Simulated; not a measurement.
# MgO2: single-point calculation

System: MgO2 (3 atoms in the cell).
Method: DFT PBEsol, scalar-relativistic, plane waves, PAW, PAW set soft_1, no spin polarisation.

The structure derives from a Materials Project entry. Figures and captions count atoms from 1; the log counts them from 0 in places.

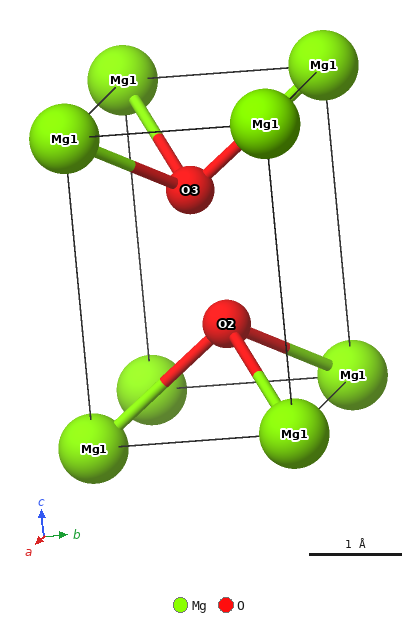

Fig. 1: The structure (ball-and-stick view of the cell of the calculation, set on other vectors, seen slightly off an axis; atoms are numbered from 1 in the order of the input).

**Key numbers**

| quantity | value |
| --- | --- |
| outcome | converged |
| space group (tolerance 0.01 Å) | P-1 (2) |
| electrons treated | 22 |
| free energy | −3033.3145 eV |
| Fermi energy | 6.774 eV |
| gap on the k-point mesh | 0.79 eV |
| pressure | −3.76 GPa |
| largest force (length of the vector) | 2.145 eV/Å |
| hardware | 1 thread of Arm Neoverse N1, 98 GiB of memory available, shared host |
| wall time | 67 s |
| peak memory | 0.65 GiB |

**Remarks**

The program warns: the PAW datasets were made with another functional.

**Input**
```yaml
crystal:
  lattice:
    - [1.5285449331, 0.8825058286, 3.6988603506]
    - [-1.5285449331, 0.8825058286, 3.6988603506]
    - [0.0, -1.7650116573, 3.6988603506]
  atoms:
    - { symbol: Mg, position: [0.0, 0.0, 0.0] }
    - { symbol: O, position: [0.3957241118, 0.4626439634, 0.4291840376] }
    - { symbol: O, position: [0.6042758882, 0.5373560366, 0.5708159624] }
basis:
  ecutwfc: 520.0
kpoints:
  mp_grid: { grid: [12, 12, 12] }
hamiltonian:
  xc: pbesol
  pseudopotentials: { kind: paw, paw: { folder: soft_1 } }
scf:
  occupations: { method: gaussian, width: 0.05 }
output:
  forces: true
  stress: true
  eigenvalues: true
  write_density: true
  write_potential: true
  elf: true
  volumetric_format: npy
```

Launch command:
```bash
dft run input.yaml --threads 1 --pin off --max-ram 2048MiB --backend cpu --events-out ev --progress --plain --runs-dir out
```

**Log**
```
Warning: [file] the record states the generating functional pbe (its physics header spells it `PBE`), which answers neither for hamiltonian.xc's functional nor for the pbesol family's — results may be inconsistent (PPs are generated against a specific XC)
Warning: [file] the record states the generating functional pbe (its physics header spells it `PBE`), which answers neither for hamiltonian.xc's functional nor for the pbesol family's — results may be inconsistent (PPs are generated against a specific XC)
Engine: dft, aarch64-unknown-linux-gnu
Pseudopotentials: kind: paw
Pseudopotential: Mg, paw, valence charge 10, recommended cutoff 420 eV (normal), [file]
Pseudopotential: O, paw, valence charge 6, recommended cutoff 420 eV (normal), [file]
Functional definition: PBEsol
  exchange = pbesol_x
  correlation = pbesol_c
Crystal: 3 atoms, lattice volume = 29.937 Å³
Basis set: ecut = 520 eV, 811 PW (Γ), exchange–correlation on 64×64×64 points (8 copies of the dense FFT grid, shifted against one another)
Bands: 15, of which v1, the nominal top of the filled ones, is band 11 counted from 1 (10 counted from 0)
Symmetry: 2 space group operations
Space group: P-1 (ITA 2), of the structure as read, at distance tolerance 3.1e-5 Å
k-points: 868 of 1728
Non-local potential: Mg, projectors of the file, l = 0: 3, l = 1: 2, l = 2: 1
Non-local potential: O, projectors of the file, l = 0: 2, l = 1: 2, l = 2: 1
PAW form: soft (Blöchl's): semilocal exchange-correlation on the pseudo side does not see the compensation charge
PAW frozen core: Mg, regenerated for the run's functional, and the local potential with it (the file was generated under x = pbe(κ = 0.804, μ = 0.2195149727645171), c = pbe(β = 0.06672455060314922))
PAW frozen core: O, regenerated for the run's functional, and the local potential with it (the file was generated under x = pbe(κ = 0.804, μ = 0.2195149727645171), c = pbe(β = 0.06672455060314922))
PAW one-centre angular grid: Mg, 110 points (default); XC on 64 Gauss nodes
PAW one-centre angular grid: O, 110 points (default); XC on 64 Gauss nodes
Initial density: superposition of atomic densities (chi_scale 0.1, normalization cell, long waves kept (reshape's long-wave potential 0.02 eV rms))
Initial wavefunctions: pseudopotential atomic-orbital guess
Functional: x = pbesol(κ = 0.804, μ = 0.12345679012345678), c = pbesol(β = 0.046)
SCF iter   1: F=—  HF=-3034.742211 eV  |F-HF|=—  |Δ(HF+E_count)|=         —  Δρ=1.41e-1  dr2=3.77e0  ethr=3.10e-3  ⟨swp⟩=6.0  Hψ=78039  notcnv=0
preconditioner: auto → none  [insulator: Δε(μ)=1.275 eV  Ē_g=15.902 eV  σ=0.050 eV  W_gap=1.00  n_scr=8 (ndim 8)  ℏωp=25.4 eV  f_vac=0.000  D(μ)=0.00/eV (n_scr^D=0)  ε∞_Penn≈3.5]
SCF iter   2: F=—  HF=-3033.383112 eV  |F-HF|=—  |Δ(HF+E_count)|=    1.36e0  Δρ=5.45e-2  dr2=3.26e-1  ethr=3.10e-3  ⟨swp⟩=3.0  Hψ=35116  notcnv=0
SCF iter   3: F=—  HF=-3033.312488 eV  |F-HF|=—  |Δ(HF+E_count)|=   7.06e-2  Δρ=1.37e-2  dr2=1.82e-2  ethr=1.48e-3  ⟨swp⟩=3.2  Hψ=24362  notcnv=0  defer=16
SCF iter   4: F=—  HF=-3033.314290 eV  |F-HF|=—  |Δ(HF+E_count)|=   1.80e-3  Δρ=1.04e-3  dr2=1.90e-4  ethr=8.26e-5  ⟨swp⟩=2.0  Hψ=32230  notcnv=0
SCF iter   5: F=—  HF=-3033.314449 eV  |F-HF|=—  |Δ(HF+E_count)|=   1.59e-4  Δρ=2.62e-4  dr2=1.39e-5  ethr=8.64e-7  ⟨swp⟩=3.0  Hψ=25252  notcnv=0
SCF iter   6: F=—  HF=-3033.314465 eV  |F-HF|=—  |Δ(HF+E_count)|=   1.58e-5  Δρ=5.57e-5  dr2=3.86e-7  ethr=6.32e-8  ⟨swp⟩=2.0  Hψ=19096  notcnv=0
SCF iter   7: F=-3033.314465 eV  HF=-3033.314465 eV  |F-HF|=3.70e-9  |Δ(HF+E_count)|=   8.15e-8  Δρ=7.20e-6  dr2=1.03e-8  ethr=4.55e-10  ⟨swp⟩=9.9  Hψ=97697  notcnv=0
SCF 1 converged in 7 iterations: F = -3033.314465 eV  dr2 = 1.03e-8
  greatest PAW one-centre occupation: 1.000 electrons in one spin orbital (limit 2), on the Mg atom at site 0 (counted from 0), in its partial waves of l = 0
SCF converged after 7 iterations
Free energy (F): -3033.314465 eV
Harris-Foulkes:  -3033.314465 eV  (|F-HF|=3.70e-9)
Internal energy: -3033.314465 eV  (E = F + TS)
E sigma→0 (E₀):  -3033.314465 eV
Fermi energy:    6.774118 eV
--- Per-component energies (eV) ---
  E_band       = -348.281209
  E_kinetic    = 404.830515
  E_local      = -2190.583570  (includes V_loc(G=0)·N_el)
  E_nonlocal   = 300.785738
  E_hartree    = 738.716070
  E_xc         = -167.610330
  E_vxc        = -215.403352  (∫ρ·V_xc dr)
  E_paw        = -601.504789  (= ΣΔE_a)
  E_vpaw       = -125.341721  (= ΣTr[D̂ρ^β])
  E_aug_tail   = 0.000384  (compensation charges beyond the density's cutoff)
  E_ewald      = -1518.077921
  E_core_change = 0.129438  (= ΣΔE_core)
  E_smearing   = -0.000000  (= −TS)
  E_closure    = 0.000000  (closes the sum)
  Σ components = -3033.314465   (vs F -3033.314465, Δ=0.00e0)
--- Forces (eV/Å), atoms counted from 1 ---
  atom   1  Mg     0.00000000     0.00000000     0.00000000
  atom   2  O      0.95407728    -0.09192826     1.91948308
  atom   3  O     -0.95407728     0.09192826    -1.91948308
  max |Σ_I F_I| component: 0.00e0 eV/Å
--- Stress (GPa, compression-positive) ---
        9.928761      -4.996149       1.053060
       -4.996150      10.218627      -1.027666
        1.053058      -1.027665     -31.440138
  P = ⅓ Tr σ = -3.7642 GPa (-37.642 kbar)
--- Band table (eV; the first three rows and the last of 868) ---
  k-point 0: bands = ["-66.4031", "-33.3603", "-33.3472", "-33.3262", "-14.1196", "-8.7076", "-1.1837", "3.6617", "3.8645", "5.5465", "5.5938", "10.0545", "11.8694", "17.9312", "19.5443"]
  k-point 1: bands = ["-66.4028", "-33.3627", "-33.3494", "-33.3255", "-14.0746", "-8.7159", "-1.1245", "3.4767", "3.7631", "5.4803", "5.5372", "10.0217", "12.1939", "18.0162", "19.6276"]
  k-point 2: bands = ["-66.4020", "-33.3711", "-33.3540", "-33.3238", "-13.9490", "-8.7392", "-0.9611", "2.8750", "3.6406", "5.2497", "5.4621", "9.9293", "13.0078", "18.2231", "19.7863"]
  k-point 867: bands = ["-66.4030", "-33.3603", "-33.3473", "-33.3293", "-13.5257", "-10.2376", "1.5483", "3.2838", "3.2959", "6.0518", "6.3769", "7.1713", "12.6277", "15.5590", "21.9143"]
```

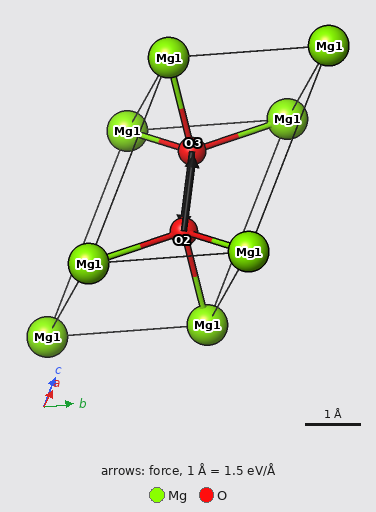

Fig. 2: Forces on the atoms as black arrows (ball-and-stick view of the cell of the calculation, set on other vectors, seen at an oblique angle; atoms are numbered from 1 in the order of the input). The largest act on O2, O3 (2.15 eV/Å). The geometry is not a stationary point of this energy.

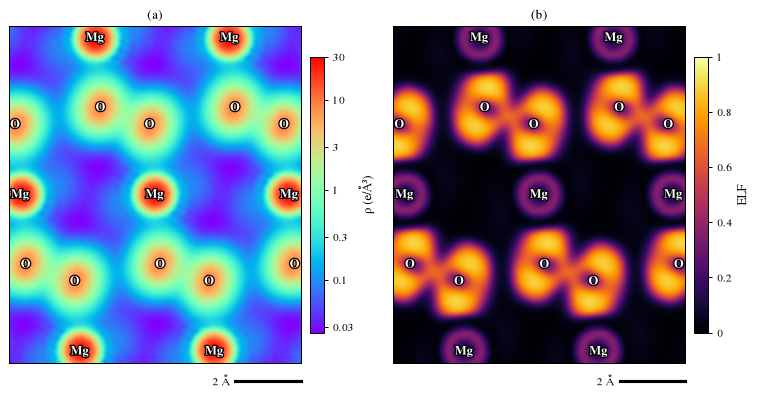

Fig. 3: (a) valence pseudo-density; (b) ELF on the (11̄0) plane of the conventional cell. Atoms in the plane: Mg and O. Mg–O (2.14 Å): the density is about 0.31 e/Å³ at the midpoint; the ELF is about 0.40 at the midpoint. Away from the nuclei the density in this plane falls to 0.03 e/Å³ at its lowest. Core electrons are frozen (PAW), so the fields are smoothed inside the atomic spheres.

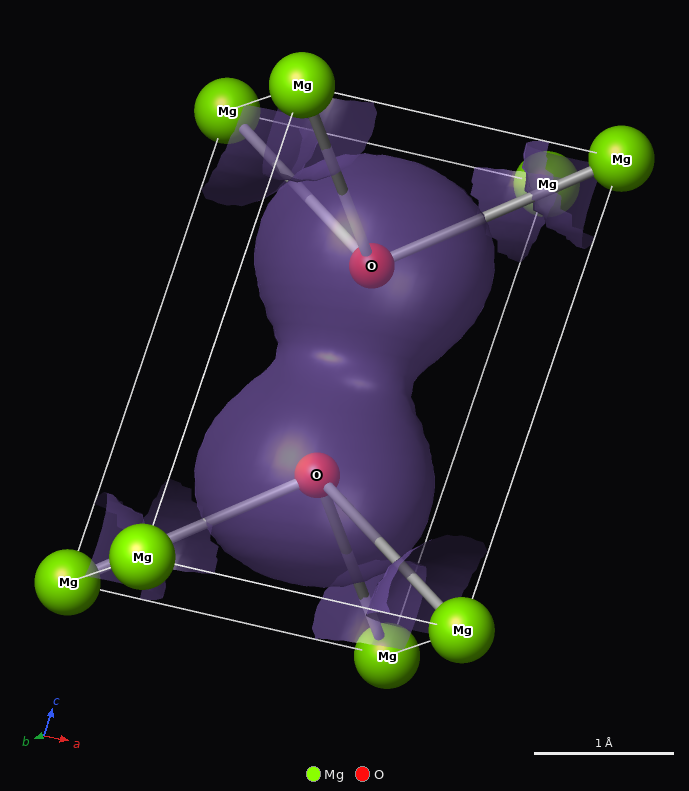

Fig. 4: Isosurface of the valence electron density at 0.6 e/Å³ (purple), seen at an oblique angle. Sticks mark near contacts. The outline is the cell set on symmetry axes. At this value the density breaks into separate islands; it holds about 80 % of the electrons treated as valence (semicore included). It is pinched off along the Mg–O (1.99 Å), Mg–O (2.06 Å) and Mg–O (2.14 Å) contacts. On the grid the lowest density along these lines, outside the cores, is 0.35 e/Å³ (Mg–O, 1.99 Å), 0.3 e/Å³ (Mg–O, 2.06 Å) and 0.26 e/Å³ (Mg–O, 2.14 Å).
